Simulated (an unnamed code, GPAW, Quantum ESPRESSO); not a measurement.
# Bands by layer and vacuum level of monolayer HgIBr, part 4 of 9

How far below the vacuum do the levels of monolayer HgIBr lie, and where along the normal do they sit? Spin–orbit coupling is left out of the bands unless a step names it.

unnamed code, Quantum ESPRESSO 7.5 and GPAW 26.7.0; DFT, LDA, plane-wave PAW, default files, scalar-relativistic (the session's first sound run).

So far, gap on the k-mesh (eV): step 2 (the crystal that the slab is cut from) 2.06.

## Step 5: The same cell in Quantum ESPRESSO

This step: DFT, LDA, plane waves, ultrasoft GBRV pseudopotentials, scalar-relativistic (Quantum ESPRESSO 7.5).

The main run's cell is run in Quantum ESPRESSO, with other potentials, to see which digits hang on the program.

Input file scf.in:

```
&control
  calculation = 'scf'
  prefix = 'pes'
  outdir = './tmp'
  pseudo_dir = './pp'
  tprnfor = .true.
  tefield = .true.
  dipfield = .true.
/
&system
  ibrav = 0
  nat = 3
  ntyp = 3
  ecutwfc = 40.0
  ecutrho = 200.0
  occupations = 'smearing'
  nbnd = 21
  smearing = 'fd'
  degauss = 0.00147
  edir = 3
  emaxpos = 0.98
  eopreg = 0.04
  eamp = 0.0
/
&electrons
  conv_thr = 3e-09
  mixing_beta = 0.3
  electron_maxstep = 120
  mixing_mode = 'local-TF'
/
ATOMIC_SPECIES
I 126.9045 i_lda_v1.uspp.F.UPF
Hg 200.5920 hg_lda_v1.uspp.F.UPF
Br 79.9040 br_lda_v1.4.uspp.F.UPF
CELL_PARAMETERS angstrom
 4.363001512 0.000000000 0.000000000
 1.456548428 4.112693627 0.000000000
 0.000000000 0.000000000 18.400934290
ATOMIC_POSITIONS crystal
I 0.125509287 0.125509287 0.581454047
Hg 0.829050891 0.829050891 0.496984154
Br 0.548831023 0.548831023 0.418563037
K_POINTS automatic
6 6 1 0 0 0
```

On the command line:

```sh
$ OMP_NUM_THREADS=1 mpirun -n 8 pw.x -nk 4 -in scf.in > scf.out
```

Log:

```text
Program PWSCF v.7.5 starts

     This program is part of the open-source Quantum ESPRESSO suite
     for quantum simulation of materials; please cite
         "P. Giannozzi et al., J. Phys.:Condens. Matter 21 395502 (2009);
         "P. Giannozzi et al., J. Phys.:Condens. Matter 29 465901 (2017);
         "P. Giannozzi et al., J. Chem. Phys. 152 154105 (2020);
          URL
     in publications or presentations arising from this work. More details at

     Parallel version (MPI & OpenMP), running on       8 processor cores
     Number of MPI processes:                 8
     Threads/MPI process:                     1

     MPI processes distributed on     1 nodes
     62597 MiB available memory on the printing compute node when the environment starts

     Current dimensions of program PWSCF are:
     Max number of different atomic species (ntypx) = 10
     Max number of k-points (npk) =  40000
     Max angular momentum in pseudopotentials (lmaxx) =  4
     Presently no symmetry can be used with electric field

     K-points division:     npool     =       4
     R & G space division:  proc/nbgrp/npool/nimage =       2
     Subspace diagonalization in iterative solution of the eigenvalue problem:
     a serial algorithm will be used

     Parallelization info
     --------------------
     sticks:   dense  smooth     PW     G-vecs:    dense   smooth      PW
     Min         513     408    120                53293    38096    6110
     Max         514     409    121                53302    38105    6115
     Sum        1027     817    241               106595    76201   12225

     Using Slab Decomposition

     bravais-lattice index     =            0
     lattice parameter (alat)  =       8.2449  a.u.
     unit-cell volume          =    2228.1694 (a.u.)^3
     number of atoms/cell      =            3
     number of atomic types    =            3
     number of electrons       =        26.00
     number of Kohn-Sham states=           21
     kinetic-energy cutoff     =      40.0000  Ry
     charge density cutoff     =     200.0000  Ry
     scf convergence threshold =      3.0E-09
     mixing beta               =       0.3000
     number of iterations used =            8  local-TF  mixing
     Exchange-correlation=  SLA  PZ   NOGX NOGC
                           (   1   1   0   0   0   0   0)

     celldm(1)=   8.244878  celldm(2)=   0.000000  celldm(3)=   0.000000
     celldm(4)=   0.000000  celldm(5)=   0.000000  celldm(6)=   0.000000

     crystal axes: (cart. coord. in units of alat)
               a(1) = (   1.000000   0.000000   0.000000 )
               a(2) = (   0.333841   0.942629   0.000000 )
               a(3) = (   0.000000   0.000000   4.217494 )

     reciprocal axes: (cart. coord. in units 2 pi/alat)
               b(1) = (  1.000000 -0.354159  0.000000 )
               b(2) = (  0.000000  1.060862  0.000000 )
               b(3) = (  0.000000  0.000000  0.237108 )

     PseudoPot. # 1 for I  read from file:
     ./pp/i_lda_v1.uspp.F.UPF
     Pseudo is Ultrasoft + core correction, Zval =  7.0
     Generated by new atomic code, or converted to UPF format
     Using radial grid of  893 points,  6 beta functions with:
                l(1) =   0
                l(2) =   0
                l(3) =   1
                l(4) =   1
                l(5) =   2
                l(6) =   2
     Q(r) pseudized with  8 coefficients,  rinner =    1.500   1.500   1.500
                                                       1.500   1.500

     PseudoPot. # 2 for Hg read from file:
     ./pp/hg_lda_v1.uspp.F.UPF
     Pseudo is Ultrasoft + core correction, Zval = 12.0
     Generated by new atomic code, or converted to UPF format
     Using radial grid of  985 points,  6 beta functions with:
                l(1) =   0
                l(2) =   0
                l(3) =   1
                l(4) =   1
                l(5) =   2
                l(6) =   2
     Q(r) pseudized with  8 coefficients,  rinner =    2.000   2.000   2.000
                                                       2.000   2.000

     PseudoPot. # 3 for Br read from file:
     ./pp/br_lda_v1.4.uspp.F.UPF
     Pseudo is Ultrasoft + core correction, Zval =  7.0
     Generated by new atomic code, or converted to UPF format
     Using radial grid of  879 points,  6 beta functions with:
                l(1) =   0
                l(2) =   0
                l(3) =   1
                l(4) =   1
                l(5) =   2
                l(6) =   2
     Q(r) pseudized with  8 coefficients,  rinner =    1.100   1.100   1.100
                                                       1.100   1.100

     atomic species   valence    mass     pseudopotential
     I                 7.00   126.90450     I ( 1.00)
     Hg               12.00   200.59200     Hg( 1.00)
     Br                7.00    79.90400     Br( 1.00)

     No symmetry found

   Cartesian axes

     site n.     atom                  positions (alat units)
         1        I      tau(   1) = (   0.1674094   0.1183087   2.4522792  )
         2        Hg     tau(   2) = (   1.1058220   0.7814878   2.0960279  )
         3        Br     tau(   3) = (   0.7320533   0.5173443   1.7652872  )

     number of k points=    20  Fermi-Dirac smearing, width (Ry)=  0.0015
                       cart. coord. in units 2pi/alat
        k(    1) = (   0.0000000   0.0000000   0.0000000), wk =   0.0555556
        k(    2) = (   0.0000000   0.1768104   0.0000000), wk =   0.1111111
        k(    3) = (   0.0000000   0.3536208   0.0000000), wk =   0.1111111
        k(    4) = (   0.0000000  -0.5304311   0.0000000), wk =   0.0555556
        k(    5) = (   0.1666667  -0.0590265   0.0000000), wk =   0.1111111
        k(    6) = (   0.1666667   0.1177838   0.0000000), wk =   0.1111111
        k(    7) = (   0.1666667   0.2945942   0.0000000), wk =   0.1111111
        k(    8) = (   0.1666667  -0.5894577   0.0000000), wk =   0.1111111
        k(    9) = (   0.1666667  -0.4126473   0.0000000), wk =   0.1111111
        k(   10) = (   0.1666667  -0.2358369   0.0000000), wk =   0.1111111
        k(   11) = (   0.3333333  -0.1180531   0.0000000), wk =   0.1111111
        k(   12) = (   0.3333333   0.0587573   0.0000000), wk =   0.1111111
        k(   13) = (   0.3333333   0.2355677   0.0000000), wk =   0.1111111
        k(   14) = (   0.3333333  -0.6484842   0.0000000), wk =   0.1111111
        k(   15) = (   0.3333333  -0.4716738   0.0000000), wk =   0.1111111
        k(   16) = (   0.3333333  -0.2948635   0.0000000), wk =   0.1111111
[...]
Computed dipole along edir(3) :
        Dipole                0.0955 Ry au,          0.2428 Debye
        Dipole field          0.0005 Ry au,

        Potential amp.       -0.0360 Ry
        Total length         33.3818 bohr

     total energy              =    -218.81778352 Ry
     estimated scf accuracy    <       0.00000014 Ry

     iteration # 15     ecut=    40.00 Ry     beta= 0.30
     Davidson diagonalization with overlap
     ethr =  5.49E-10,  avg # of iterations =  2.0

     negative rho (up, down):  1.255E-04 0.000E+00

     Adding external electric field

     Computed dipole along edir(3) :
        Dipole                0.0949 Ry au,          0.2413 Debye
        Dipole field          0.0005 Ry au,

        Potential amp.       -0.0357 Ry
        Total length         33.3818 bohr

     total energy              =    -218.81778353 Ry
     estimated scf accuracy    <       0.00000005 Ry

     iteration # 16     ecut=    40.00 Ry     beta= 0.30
     Davidson diagonalization with overlap
     ethr =  1.87E-10,  avg # of iterations =  1.6

     negative rho (up, down):  1.007E-04 0.000E+00

     Adding external electric field

     Computed dipole along edir(3) :
        Dipole                0.0949 Ry au,          0.2411 Debye
        Dipole field          0.0005 Ry au,

        Potential amp.       -0.0357 Ry
        Total length         33.3818 bohr

     total energy              =    -218.81778353 Ry
     estimated scf accuracy    <       0.00000003 Ry

     iteration # 17     ecut=    40.00 Ry     beta= 0.30
     Davidson diagonalization with overlap
     ethr =  1.15E-10,  avg # of iterations =  2.0

     negative rho (up, down):  9.889E-05 0.000E+00

     Adding external electric field

     Computed dipole along edir(3) :
        Dipole                0.0948 Ry au,          0.2411 Debye
        Dipole field          0.0005 Ry au,

        Potential amp.       -0.0357 Ry
        Total length         33.3818 bohr

     End of self-consistent calculation

          k = 0.0000 0.0000 0.0000 (  9539 PWs)   bands (ev):

   -17.4465 -15.4093 -10.1074  -9.5791  -9.5274  -9.0617  -8.9440  -6.9105
    -5.2575  -4.3177  -4.2973  -3.8751  -3.7509  -1.2040   0.5703   1.4460
     2.3438   2.8101   3.3996   4.3067   5.0113

          k = 0.0000 0.1768 0.0000 (  9565 PWs)   bands (ev):

   -17.4183 -15.3793 -10.0707  -9.5635  -9.4838  -9.0561  -8.9440  -7.0686
    -5.3977  -4.7336  -4.2717  -4.1505  -3.7210  -0.9376   0.9781   1.7390
     2.5675   3.0121   3.5439   4.4109   4.7348

          k = 0.0000 0.3536 0.0000 (  9519 PWs)   bands (ev):

   -17.3620 -15.3135 -10.0048  -9.5722  -9.3837  -8.9952  -8.9381  -7.3806
    -5.6858  -5.5990  -4.3796  -4.0414  -3.6838  -0.8652   1.1701   2.5542
     3.3486   3.7126   4.1182   4.5231   4.8427

          k = 0.0000-0.5304 0.0000 (  9488 PWs)   bands (ev):

   -17.3341 -15.2773  -9.9816  -9.5828  -9.3509  -8.9394  -8.9088  -7.5183
    -6.1298  -5.6898  -4.3869  -3.9962  -3.6536  -0.9753   1.2222   3.0623
     3.7921   4.2460   4.5430   4.6494   4.9849

          k = 0.1667-0.0590 0.0000 (  9565 PWs)   bands (ev):

   -17.4183 -15.3793 -10.0707  -9.5635  -9.4838  -9.0561  -8.9440  -7.0686
    -5.3977  -4.7336  -4.2717  -4.1505  -3.7210  -0.9376   0.9781   1.7390
     2.5675   3.0121   3.5439   4.4109   4.7348

          k = 0.1667 0.1178 0.0000 (  9501 PWs)   bands (ev):

   -17.3998 -15.3635 -10.0289  -9.5029  -9.4741  -9.0897  -8.9733  -7.1253
    -5.5005  -4.6110  -4.4481  -4.0376  -4.0281  -0.7933   1.1087   2.1064
     2.3743   3.0195   3.3429   4.3587   4.7079

          k = 0.1667 0.2946 0.0000 (  9511 PWs)   bands (ev):

   -17.3501 -15.3011  -9.9602  -9.5006  -9.3831  -9.0592  -8.9819  -7.3695
    -5.7500  -5.4371  -4.3797  -4.0829  -3.9674  -0.7424   1.4840   2.1642
     3.2268   3.6605   3.8977   4.0868   4.8500

          k = 0.1667-0.5895 0.0000 (  9516 PWs)   bands (ev):

   -17.3192 -15.2515  -9.9416  -9.5190  -9.3584  -8.9697  -8.9458  -7.5536
    -6.0347  -5.7915  -4.5051  -4.1219  -3.8504  -0.7969   1.7758   2.8161
     3.6702   4.0162   4.5085   4.6213   4.8688

          k = 0.1667-0.4126 0.0000 (  9508 PWs)   bands (ev):

[...]
3.5119   3.9100   4.4685   4.5340   5.0438

          k = 0.1667-0.2358 0.0000 (  9535 PWs)   bands (ev):

[...]
2.7270   3.3192   4.0053   4.2718   4.7409

          k = 0.3333-0.1181 0.0000 (  9519 PWs)   bands (ev):

[...]
3.3486   3.7126   4.1182   4.5231   4.8423

          k = 0.3333 0.0588 0.0000 (  9511 PWs)   bands (ev):

[...]
3.2268   3.6605   3.8977   4.0868   4.8500

          k = 0.3333 0.2356 0.0000 (  9512 PWs)   bands (ev):

[...]
3.2428   3.6847   4.0133   4.5009   4.9715

          k = 0.3333-0.6485 0.0000 (  9516 PWs)   bands (ev):

[...]
3.5405   4.2519   4.6498   5.0808   5.2336

          k = 0.3333-0.4717 0.0000 (  9508 PWs)   bands (ev):

[...]
3.6425   4.2430   4.6800   5.1218   5.2847

          k = 0.3333-0.2949 0.0000 (  9508 PWs)   bands (ev):

[...]
3.5119   3.9100   4.4685   4.5340   5.0438

          k =-0.5000 0.1771 0.0000 (  9488 PWs)   bands (ev):

   -17.3341 -15.2773  -9.9816  -9.5828  -9.3509  -8.9394  -8.9088  -7.5183
    -6.1298  -5.6898  -4.3869  -3.9962  -3.6536  -0.9753   1.2222   3.0623
     3.7921   4.2460   4.5430   4.6494   4.9848

          k =-0.5000 0.3539 0.0000 (  9516 PWs)   bands (ev):

   -17.3192 -15.2515  -9.9416  -9.5190  -9.3584  -8.9697  -8.9458  -7.5536
    -6.0347  -5.7915  -4.5051  -4.1219  -3.8504  -0.7969   1.7758   2.8161
     3.6702   4.0162   4.5085   4.6213   4.8688

          k =-0.5000 0.5307 0.0000 (  9516 PWs)   bands (ev):

   -17.2895 -15.1965  -9.8769  -9.4250  -9.3716  -9.0188  -8.9921  -7.5815
    -6.1650  -5.6692  -4.9857  -4.1550  -3.9222  -0.8621   1.7272   2.7022
     3.5405   4.2519   4.6498   5.0808   5.2336

          k =-0.5000-0.3534 0.0000 (  9588 PWs)   bands (ev):

   -17.2747 -15.1671  -9.8651  -9.4088  -9.3671  -9.0142  -9.0072  -7.5583
    -6.2969  -5.6698  -5.0849  -4.1046  -3.9612  -1.0281   1.2968   2.9847
     3.3518   4.4258   5.0181   5.0542   5.5705

     the Fermi energy is    -3.0109 ev

!    total energy              =    -218.81778353 Ry
     estimated scf accuracy    <          8.3E-10 Ry
     smearing contrib. (-TS)   =      -0.00000000 Ry
     internal energy E=F+TS    =    -218.81778353 Ry

     The total energy is F=E-TS. E is the sum of the following terms:
     one-electron contribution =    -486.76494618 Ry
     hartree contribution      =     252.70329023 Ry
     xc contribution           =    -111.82967502 Ry
     ewald contribution        =     127.07349672 Ry
     electric field correction =       0.00005073 Ry

     convergence has been achieved in  17 iterations

     negative rho (up, down):  9.889E-05 0.000E+00

     Forces acting on atoms (cartesian axes, Ry/au):

     atom    1 type  1   force =     0.00025425    0.00017959    0.00340859
     atom    2 type  2   force =     0.00074604    0.00052738    0.00020488
     atom    3 type  3   force =    -0.00100029   -0.00070697   -0.00361346

     Total force =     0.005211     Total SCF correction =     0.000091

     XML data file, charge density, pseudopotentials, collected wavefunctions

     Called by init_run:

     Called by electrons:

     Called by c_bands:

     Called by *egterg:

     Called by h_psi:

     General routines

     Parallel routines

=------------------------------------------------------------------------------=
   JOB DONE.
=------------------------------------------------------------------------------=
```

This step gave:

* free energy: -2977.1676 eV
* Fermi energy: -3.011 eV
* gap on the k-mesh: 2.450 eV

## Step 6: Quantum ESPRESSO: planar potential

pp.x writes the bare plus Hartree potential and average.x takes its planar mean, whose flat part in the vacuum is the vacuum level.

Input file pp.in:

```
&inputpp
  prefix = 'pes'
  outdir = './tmp'
  filplot = 'v.dat'
  plot_num = 11
/
```

Input file average.in:

```
1
v.dat
1.0
400
3
3.779
```

On the command line:

```sh
$ OMP_NUM_THREADS=1 pp.x -in pp.in > pp.out
$ OMP_NUM_THREADS=1 average.x < average.in > average.out
```

Log:

```text
[banner, memory and clock lines left out]
Program POST-PROC v.7.5 starts

          URL

     ./tmp/pes.save/

     IMPORTANT: XC functional enforced from input :
     Exchange-correlation= PZ
                           (   1   1   0   0   0   0   0)
     Any further DFT definition will be discarded
     Please, verify this is what you really want

     G-vector sticks info

     Check: negative core charge=   -0.000001

     negative rho (up, down):  9.889E-05 0.000E+00

     Adding external electric field

     Computed dipole along edir(3) :
        Dipole                0.0948 Ry au,          0.2411 Debye
        Dipole field          0.0005 Ry au,

        Potential amp.       -0.0357 Ry
        Total length         33.3818 bohr

     Calling punch_plot, plot_num =  11

     Adding external electric field

     Computed dipole along edir(3) :
        Dipole                0.0948 Ry au,          0.2411 Debye
        Dipole field          0.0005 Ry au,

        Potential amp.       -0.0357 Ry
        Total length         33.3818 bohr

     Writing data to file  v.dat
     Message from routine chdens:
     namelist plot not found or invalid, exiting
```

Numbers from this step:

```yaml
upper_vacuum_level_less_the_lowest_empty_level_kohn_sham_affinity: 4.088 eV
```

From the valence-band maximum. The planar mean, electrostatic potential by z:

| z (Å) | planar mean, electrostatic potential (eV) |
| --- | --- |
| 0 | 6.79 |
| 2 | 7.04 |
| 4 | 7.04 |
| 6 | 6.90 |
| 8 | 4.07 |
| 10 | -2.52 |
| 12 | 5.57 |
| 14 | 6.53 |
| 16 | 6.54 |
| 18 | 6.54 |

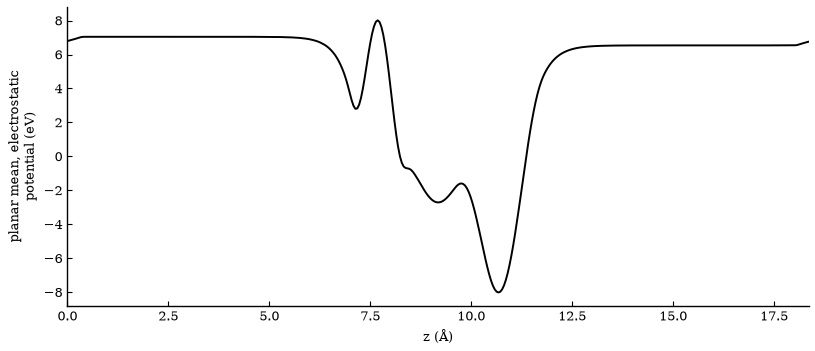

Planar mean, electrostatic potential, plotted against z.

(Continued in part 5 of 9.)

[Logs are printed without paths, hosts, clocks, repeated set-up lines and the standing remarks that a program may print on its own settings, such as how far it seeks lower states.]

[Hosts, paths, dates, database ids (printed as entryN), source tags and the programs' standing remarks are cut or masked in the printed files.]

[Maps of the electrostatic potential energy from the unnamed code leave out the sawtooth potential of an applied field or a dipole correction, so their vacuum need not be flat; work functions include it.]
